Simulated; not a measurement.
## Formation energy and levels of the substitutional impurity I_C in SiC (P6_3mc)

Wanted: the transition levels of a substitutional impurity in SiC (P6_3mc), from a cell of 108 host atoms with 1 C taken out and 1 I put in.

Main program and level: unnamed code; place-levels on r2SCAN runs: charge-transition levels and formation energies with image-charge correction and potential alignment at the atomic sites; PAW set soft_1.

Experimental background.

“Charge spill-out and work function of few-layer graphene on SiC(0001)” (2018, arxiv:1806.04908) quotes from earlier work for SiC, 6H (bulk crystal, literature): band gap (indirect gap, experimental literature value) 3.03 eV [Literature value cited in passing in the theory part; temperature and measurement method …].

Report form: the programs' logs are mostly left out.

## 1. Set-up

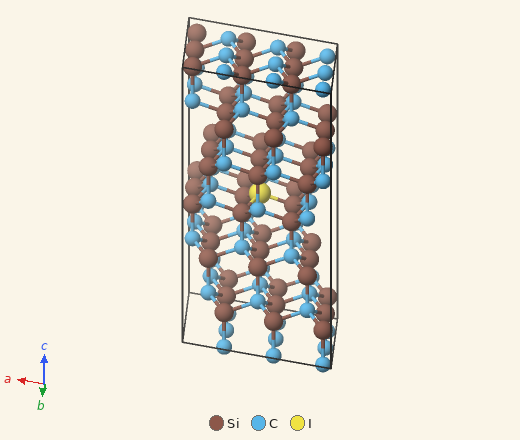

The starting structure, seen from a free direction (silicon brown, carbon blue, iodine yellow). Bonds to atoms that aren't drawn are left out. Some periodic images of atoms are drawn too.

The cell holds 108 atoms: 54 Si, 53 C and 1 I. Cell: a = 9.236 Å, b = 9.236 Å, c = 15.108 Å, α = 90.0°, β = 90.0°, γ = 120.0°. It derives from SiC (space group P6_3mc). Nearest the centre at fractional (0.556, 0.444, 0.542): I59 at 0.00 Å, Si89 at 1.89 Å, Si53 at 1.89 Å, Si101 at 1.89 Å, Si51 at 1.89 Å, C23 at 3.08 Å, C47 at 3.08 Å, C11 at 3.08 Å.

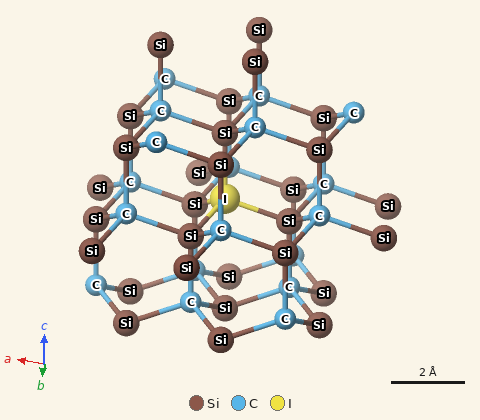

The atoms within 5 Å of the centre.

The host's dielectric constants go in as inputs: (7.09, 7.09, 7.35) for the electrons alone, (10.43, 10.43, 10.95) with the ions, computed on the host (DFPT, PBEsol, on the r2SCAN cell), and a cell off the functional's own equilibrium shifts the ionic part.

The cell's shortest repeat is 9.2 Å.

## 2. Charge states

A transition level is the Fermi level at which two charge states cost the same, so each charge needs its own total energy, at its own relaxed structure.

Each atom starts 0.05 Å or so off its site in a random direction: a symmetric start keeps its symmetry, and would miss off-centre moves and Jahn–Teller distortions. Forces are taken at one point at (¼, ¼, ¼). The cell holds 1 electron more than the neutral one, with a uniform background that keeps it neutral on the whole.

The sampling was tested on the host first: at the k-points planned (1x1x1 shifted 0.25 0.25 0.25) its energy lies -0.041 eV an atom from the dense-mesh value, a large miss, so this sampling is coarse for the host.

One of the inputs; charge, spin and start change from state to state.

Input file qm1.relax/input.yaml:

```yaml
crystal:
  lattice:
    - [9.23599493, 0.0, 0.0]
    - [-4.61799746, 7.99860624, 0.0]
    - [0.0, 0.0, 15.1078644]
  atoms:
    - { symbol: Si, position: [0.11111111, 0.22222222, 0.8329854] }
    - { symbol: Si, position: [0.22222222, 0.11111111, 0.3329854] }
[... 8 atom lines left out ...]
    - { symbol: C, position: [0.22222222, 0.11111111, 0.54152848] }
[... 11 atom lines left out ...]
    - { symbol: C, position: [0.22222222, 0.44444444, 0.54152848] }
[... 5 atom lines left out ...]
    - { symbol: Si, position: [0.0, 0.66666667, 0.49972248] }
[... 11 atom lines left out ...]
    - { symbol: Si, position: [0.33333333, 0.0, 0.49972248] }
[... 3 atom lines left out ...]
    - { symbol: C, position: [0.44444444, 0.22222222, 0.70799668] }
[... 1 atom line left out ...]
    - { symbol: C, position: [0.55555556, 0.11111111, 0.54152848] }
[... 2 atom lines left out ...]
    - { symbol: Si, position: [0.55555556, 0.44444444, 0.3329854] }
    - { symbol: Si, position: [0.55555556, 0.44444444, 0.66650102] }
[... 1 atom line left out ...]
    - { symbol: Si, position: [0.33333333, 0.33333333, 0.49972248] }
[... 2 atom lines left out ...]
    - { symbol: C, position: [0.33333333, 0.33333333, 0.37436694] }
    - { symbol: C, position: [0.44444444, 0.55555556, 0.70799668] }
[... 1 atom line left out ...]
    - { symbol: I, position: [0.55555556, 0.44444444, 0.54152848] }
[... 11 atom lines left out ...]
    - { symbol: C, position: [0.55555556, 0.77777778, 0.54152848] }
[... 17 atom lines left out ...]
    - { symbol: Si, position: [0.66666667, 0.33333333, 0.49972248] }
[... 2 atom lines left out ...]
    - { symbol: C, position: [0.66666667, 0.33333333, 0.37436694] }
    - { symbol: C, position: [0.77777778, 0.55555556, 0.70799668] }
[... 1 atom line left out ...]
    - { symbol: C, position: [0.88888889, 0.44444444, 0.54152848] }
[... 5 atom lines left out ...]
    - { symbol: Si, position: [0.66666667, 0.66666667, 0.49972248] }
[... 2 atom lines left out ...]
    - { symbol: C, position: [0.66666667, 0.66666667, 0.37436694] }
[... 2 atom lines left out ...]
    - { symbol: C, position: [0.88888889, 0.77777778, 0.54152848] }
    - { symbol: C, position: [0.77777778, 0.88888889, 0.04152848] }
  host:
    repeats: [3, 3, 1]
    atoms:
      - { symbol: Si, position: [0.33333333, 0.66666667, 0.8329854] }
      - { symbol: Si, position: [0.66666667, 0.33333333, 0.3329854] }
      # ... 10 more atoms of the perfect host
total_charge: -1
basis:
  ecutwfc: 500
  xc_grid: 2
hamiltonian:
  xc: r2scan
  pseudopotentials: { kind: paw, paw: { folder: soft_1 } }
kpoints:
  mp_grid: { grid: [1, 1, 1], shift: [0.25, 0.25, 0.25] }
scf:
  occupations: { method: fixed }
  max_iter: 60
output:
  forces: true
  charged_corrections:
    epsilon: [7.09, 7.09, 7.35]
    static_epsilon: [10.43, 10.43, 10.95]
    defect_position: [0.555556, 0.444444, 0.541528]
relax:
  f_tol: 0.02
  max_steps: 80
  random_displacement: { amplitude: 0.05, seed: 9511 }
checkpoint:
  write: "../qm1.relax.run"
  compress: false
  write_wavefunctions: true
  write_every: 100000
```

Command:

```bash
$ dft run input.yaml --threads 4 --pin off --max-ram 15073MiB --backend cpu --events-out ev --progress --plain --runs-dir out
```

Defect states can disperse in a cell of this size, so the energy is taken again at a 2×2×2 shifted mesh, on the relaxed structure.

The run of this state that the levels use, under r2SCAN:

Input file qm1.point/input.yaml:

```yaml
crystal:
  checkpoint: "../qm1.relax.run"
  host: checkpoint
total_charge: -1
basis:
  ecutwfc: 500
  xc_grid: 2
hamiltonian:
  xc: r2scan
  pseudopotentials: { kind: paw, paw: { folder: soft_1 } }
kpoints:
  mp_grid: { grid: [2, 2, 2], shift: [0.5, 0.5, 0.5] }
scf:
  occupations: { method: fermi_dirac, width: 0.01 }
  max_iter: 60
output:
  forces: true
  eigenvalues: true
  charged_corrections:
    epsilon: [7.09, 7.09, 7.35]
    static_epsilon: [10.43, 10.43, 10.95]
    defect_position: [0.555556, 0.444444, 0.541528]
  eigenstates: { localisation: true }
  populations: true
  band_densities: [{ bands: [v1, v1] }, { bands: [c1, c1] }]
  write_density: true
  write_potential: true
  volumetric_format: npy
  elf: true
checkpoint:
  read: "../qm1.relax.run"
  write: "../qm1.point.run"
  compress: false
  write_wavefunctions: false
  write_every: 100000
```

Relaxations under r2SCAN at one point at (¼, ¼, ¼); times on 4 threads of Intel Xeon 6975P-C (Granite Rapids), shared host:

```
charge  moment (μB)  occupations    outcome  steps  largest displacement against the far atoms (Å)     time
    −1            0        fixed  converged     17                                            0.76  3.4 min
     0            1        fixed  converged     14                                            0.63    7 min
    +1            0        fixed  converged     23                                            0.74  4.3 min
    +2            1        fixed  converged     16                                            0.67    8 min
    −1            2        fixed  converged     16                                            0.67    8 min
    +1            2        fixed  converged     16                                            0.65  7.9 min
```

Single points under r2SCAN at a 2×2×2 shifted mesh; times on 4 threads of Intel Xeon 6975P-C (Granite Rapids), shared host:

```
charge  moment (μB)  occupations    outcome     time
    −1            0  fermi-dirac  converged     91 s
     0            1  fermi-dirac  converged  3.6 min
    +1            0  fermi-dirac  converged  1.7 min
    +2            1  fermi-dirac  converged  3.5 min
    −1            2  fermi-dirac  converged  3.9 min
    +1            2  fermi-dirac  converged  3.7 min
```

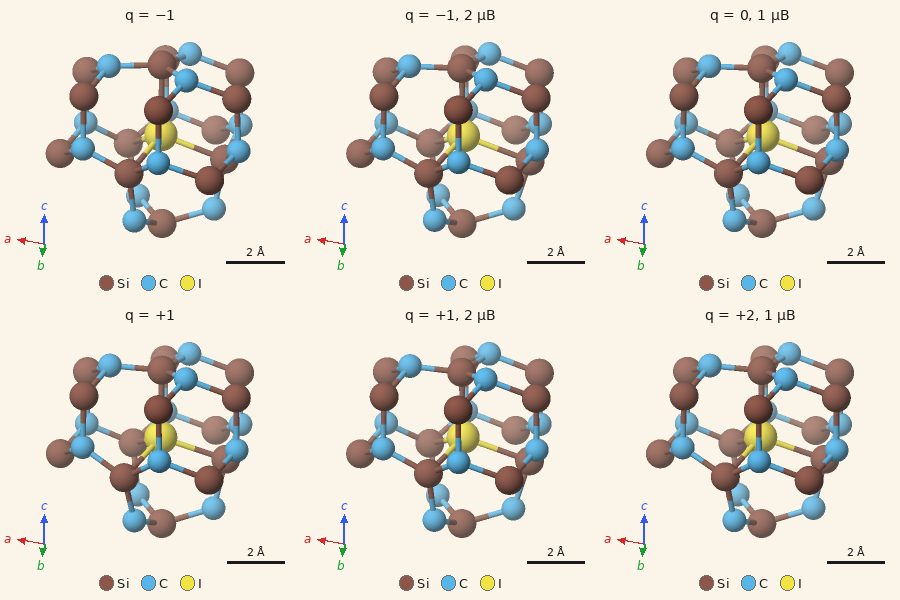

The structures near the centre after relaxation with r2SCAN, by charge.

Distances (Å) from I59 to the nearest atoms after relaxation with r2SCAN:

```
charge  moment (μB)       1.       2.       3.       4.      5.      6.
    −1            0  Si 2.39  Si 2.39  Si 2.56  Si 2.61  C 3.04  C 3.04
    −1            2  Si 2.41  Si 2.49  Si 2.50  Si 2.52  C 3.06  C 3.07
     0            1  Si 2.41  Si 2.48  Si 2.49  Si 2.51  C 3.07  C 3.07
    +1            0  Si 2.39  Si 2.43  Si 2.43  Si 2.52  C 3.01  C 3.04
    +1            2  Si 2.40  Si 2.40  Si 2.48  Si 2.51  C 3.05  C 3.06
    +2            1  Si 2.39  Si 2.40  Si 2.41  Si 2.47  C 3.04  C 3.05
```

## 3. Placing the levels, r2SCAN

A charged cell interacts with its images and the background, and its potential has another zero than the host's. place-levels removes the first by a point-charge model, screened by the static dielectric constant since the ions have relaxed around the charge, and the second by comparing potentials at atoms far from the defect.

The host is a run of the defect-free crystal in the same cutoffs, grids and k-points, so that basis and sampling errors cancel in part in the differences. The host is run in a cell of 12 atoms on a matching mesh. Its band edges are searched through the zone by a band path, so the gap is smaller than, or equal to, that on the mesh. Chemical potentials are energies per atom of C (diamond) and I (solid I2 (Cmce)), run with the same functional and cutoff. Carbon is taken as diamond, which semilocal functionals can put about 0.1 eV an atom over graphite.

Input file levels.point.yaml:

```yaml
host:
  run: host.point.run
states: [qm1.point.run, q0_M1.point.run, qp1.point.run, qp2_M1.point.run, qm1_M2.point.run, qp1_M2.point.run]
geometry_from:
  qm1.point.run: qm1.relax.run
  q0_M1.point.run: q0_M1.relax.run
  qp1.point.run: qp1.relax.run
  qp2_M1.point.run: qp2_M1.relax.run
  qm1_M2.point.run: qm1_M2.relax.run
  qp1_M2.point.run: qp1_M2.relax.run
  host.point.run: host.relax.run
chemical_potentials:
  C:
    energy: -251.553391
    dataset: "<sha256 of the dataset>"
  I:
    energy: -7528.116164
    dataset: "<sha256 of the dataset>"
epsilon: [7.09, 7.09, 7.35]
static_epsilon: [10.43, 10.43, 10.95]
vertical:
  - { from: qm1.point.run, to: qm1.point_neutral.run }
  - { from: qp1.point.run, to: qp1.point_neutral.run }
  - { from: qp2_M1.point.run, to: qp2_M1.point_neutral.run }
  - { from: qm1_M2.point.run, to: qm1_M2.point_neutral.run }
  - { from: qp1_M2.point.run, to: qp1_M2.point_neutral.run }
```

Command:

```bash
$ dft place-levels levels.point.yaml -- --threads 4 --pin off --max-ram 15073MiB
```

Wall time 0.73 s (4 threads of Intel Xeon 6975P-C (Granite Rapids), shared host).

Levels between the charges placed, in eV above the valence top:

```
        gap (eV)  (+2/+1)  (+1/0)  (0/−1)
r2SCAN      2.37     1.57    2.09    2.56
```

Corrections by state:

```
charge  moment (μB)  image terms and alignment (eV)  band filling (eV)                                  ε used  over the lowest of its charge, as the program ranks them, band filling apart (eV)
    +2          1.0                           1.313                  -  principal values (10.43, 10.43, 10.95)                                                                              0.000
    +1          0.0                           0.525                  -  principal values (10.43, 10.43, 10.95)                                                                              0.000
     0          1.0                           0.000                  -                                       -                                                                              0.000
    −1          0.0                          -0.252             -0.014  principal values (10.43, 10.43, 10.95)                                                                              0.000
    +1          2.0                           0.520                  -  principal values (10.43, 10.43, 10.95)                                                                              0.135
    −1          2.0                          -0.273                  -  principal values (10.43, 10.43, 10.95)                                                                              0.118
```

The charged structures listed were also run neutral, and place-levels reads from each pair, by the potential or the spins, how wide the charge is by which they differ; that can be the carrier of either run.

```
charge  rms radius (Å)  spread where it is widest against the cell (Å)  wide from (Å)  reading
    +2             5.0                                            2.88           1.39     wide
    +1             5.8                                            3.74           1.39     wide
    −1             3.5                                            1.74           1.39     wide
```

The neutral runs of these pairs need not share the spin of the lowest neutral state, and very wide values only mean spread over the cell.

From the program's caveats on the states, each cut to its opening words:

- charge +2 (1 μB): it parts from the run at its places by a charge that spreads by about 2.9 Å along one vector (1.4 Å or more is wide), by its potential at epsilon [7.09, 7.09, [...]
- charge +2 (1 μB): the far atoms show a dipole or second moment of the defect's charge, for which the correction takes or leaves out 0.074 eV: further moments aren't read, and [...]
- charge +2 (1 μB): its sublattices stand up to 0.0504 Å off the host's, which by the two runs' forces adds about +0.01 eV to its energy against the host's, and moves the band [...]
- charge +2 (1 μB), 0 (1 μB), +1 (2 μB), −1 (2 μB): flagged: stability check not made
- charge +1: it parts from the run at its places by a charge that spreads by about 3.7 Å along one vector (1.4 Å or more is wide), by its potential at epsilon [7.09, 7.09, [...]
- charge +1: the host's ions (past the first shell or, of a walk that freed a part, those that it held) aren't shown at rest: they stand up to 0.093 Å off their sites, 3.62 [...]
- charge +1: its sublattices stand up to 0.0460 Å off the host's, which by the two runs' forces adds about +0.03 eV to its energy against the host's, and moves the band [...]
- charge 0 (1 μB): its sublattices stand up to 0.0500 Å off the host's, which by the two runs' forces adds about +0.03 eV to its energy against the host's, and moves the band [...]
- charge −1: it parts from the run at its places by a charge that spreads by about 1.7 Å along one vector (1.4 Å or more is wide), by the spins about the atoms, where the [...]
- charge −1: a band-filling correction moves a carrier to the host's band edge, which changes its energy by -0.014 eV
- charge −1: its alignment with the host at atomic sites is doubtful: the mean over the far sites moves by -0.0690 eV from their farther parts to their nearer, more than [...]
- charge −1: the host's ions (past the first shell or, of a walk that freed a part, those that it held) aren't shown at rest: they stand up to 0.132 Å off their sites, 3.37 [...]
- charge −1: its sublattices stand up to 0.0389 Å off the host's, which by the two runs' forces adds about +0.02 eV to its energy against the host's, and moves the band [...]
- charge +1 (2 μB): it parts from the run at its places by a charge that spreads by about 2.5 Å along one vector (1.4 Å or more is wide), by its potential at epsilon [7.09, 7.09, [...]

The host's formation energy from the elements is -0.356 eV per atom; it sets how far the chemical potentials can move.

Limit set by the element alone; other compounds of these elements are not counted. Chemical potentials from the elements' reference states: C 0.00 eV, Si -0.71 eV, I 0.00 eV. Formation energies (C-rich), with the Fermi level at the valence top and at the conduction bottom (gap 2.37 eV):

```
charge  at valence top (eV)  at conduction bottom (eV)  correction included (eV)
    +2                 7.65                      12.39                      1.31
    +1                 9.22                      11.59                      0.52
     0                11.31                      11.31                      0.00
    −1                13.87                      11.50                     -0.27
```

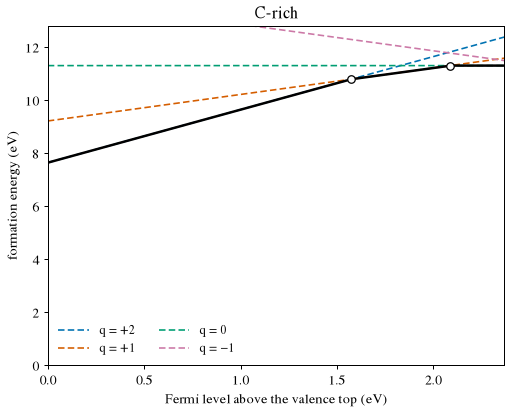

Formation energy against Fermi level; the thick line follows the lowest charge state and circles mark the transition levels.

Limit set by the element alone; other compounds of these elements are not counted. Chemical potentials from the elements' reference states: Si 0.00 eV, C -0.71 eV, I 0.00 eV. Formation energies (Si-rich), with the Fermi level at the valence top and at the conduction bottom (gap 2.37 eV):

```
charge  at valence top (eV)  at conduction bottom (eV)  correction included (eV)
    +2                 6.94                      11.67                      1.31
    +1                 8.51                      10.88                      0.52
     0                10.60                      10.60                      0.00
    −1                13.16                      10.79                     -0.27
```

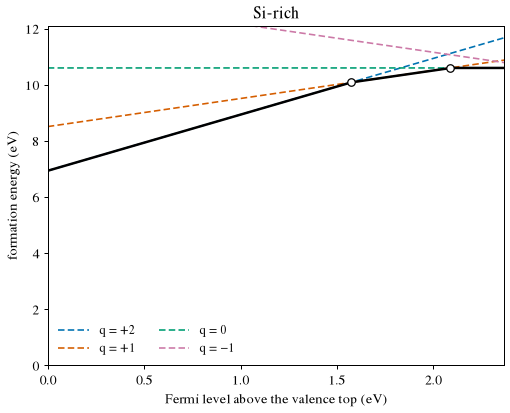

Formation energy against Fermi level; the thick line follows the lowest charge state and circles mark the transition levels.

## 4. Effect of the sampling

The relaxations' own energies give the levels at their sampling, for comparison.

Input file levels.relax_mesh.yaml:

```yaml
host:
  run: host.relax.run
states: [qm1.relax.run, q0_M1.relax.run, qp1.relax.run, qp2_M1.relax.run, qm1_M2.relax.run, qp1_M2.relax.run]
chemical_potentials:
  C:
    energy: -251.553391
    dataset: "<sha256 of the dataset>"
  I:
    energy: -7528.116164
    dataset: "<sha256 of the dataset>"
```

Command:

```bash
$ dft place-levels levels.relax_mesh.yaml -- --threads 4 --pin off --max-ram 15073MiB
```

Elapsed: 0.19 s, on 4 threads.

Levels between neighbouring charges, in eV above the valence top:

```
                        gap (eV)  (+2/+1)  (+1/0)  (0/−1)
one point at (¼, ¼, ¼)      2.38     1.56    2.21    2.56
  a 2×2×2 shifted mesh      2.37     1.57    2.09    2.56
```

Going from one point at (¼, ¼, ¼) to a 2×2×2 shifted mesh moves the levels that carry no band-filling term by up to 0.12 eV and formation energies against the elements by up to 0.17 eV; band-filling terms, which differ between samplings, are in these energies.

## 5. What came out

* gap of the host: 2.37 eV (r2SCAN)
* level (plus 2/plus 1): 1.57 eV above the valence top
* level (plus 1/0): 2.09 eV above the valence top
* level (0/minus 1): 2.56 eV above the valence top, past the conduction bottom (2.57 eV above the valence top without the band-filling term)
* lowest of the charges placed, just above the valence top (0.02 eV): +2
* lowest of the charges placed, just below the conduction bottom (0.02 eV): 0
* lowest formation energy at mid-gap of the charges run, C-rich: 10.02 eV
* lowest formation energy at mid-gap of the charges run, Si-rich: 9.30 eV

Of the charges placed (−1, 0, +1 and +2), the lowest changes at 1.57 eV (+2/+1) and 2.09 eV (+1/0) above the valence top, in a gap of 2.37 eV. (+1/0) lies nearer to a band edge than the share of the finite-size correction in it (0.52 eV), and that correction holds for a localised charge alone. Charges above +2 were not placed, so these runs say nothing of levels that involve them. States placed: +2 at 1 μB; +1 at 0 μB and 2 μB; 0 at 1 μB; −1 at 0 μB and 2 μB. Other spin states or structures, where not listed, weren't placed. The program finds carriers beyond a band edge of the host and adds a band-filling term at charge −1 (-0.01 eV); steps to such a charge show no bound level, and a defect level inside a band would be read the same way. I is taken at its element; compounds, which aren't counted here, bound the chemical potentials and would shift these formation energies. Going from one point at (¼, ¼, ¼) to a 2×2×2 shifted mesh moves the levels that carry no band-filling term by up to 0.12 eV and formation energies against the elements by up to 0.17 eV; band-filling terms, which differ between samplings, are in these energies. The program doubts the alignment of potentials for at least one state, a sign that the cell is small. What this leaves open: r2SCAN makes the gap too small and tends to spread out bound carriers; spin–orbit coupling, which can matter with heavy atoms, is left out; force components of up to 0.57 eV/Å remain in a run at the final settings.

Comparison with the measured values:

```
                             quantity  measured           r2SCAN
band gap (least gap of the host) (eV)      3.03  2.37 (-0.66 eV)
```

Measured values from arxiv:1806.04908 (2018).

**Verdict.** The band gap is off by -0.66 eV: a clear miss. Local and semilocal functionals usually give gaps below the measured ones. Zero-point and thermal motion shift the measured gap.

[Logs are printed without paths, hosts, clocks, repeated set-up lines and the standing remarks that a program may print on its own settings, such as how far it seeks lower states.]

[Hosts, paths, dates, database ids (printed as entryN), source tags and the programs' standing remarks are cut or masked in the printed files.]

[Where a table of states has a column of steps, it counts the stored structures, which are thinned; the runs took as many ionic steps or more.]

[A defect's name tells the site on which it was built; relaxed atoms can leave that site.]

[For some hosts the program warned that the k-mesh of the response run may be too coarse for force constants and the static dielectric constant; such warnings are not shown here.]
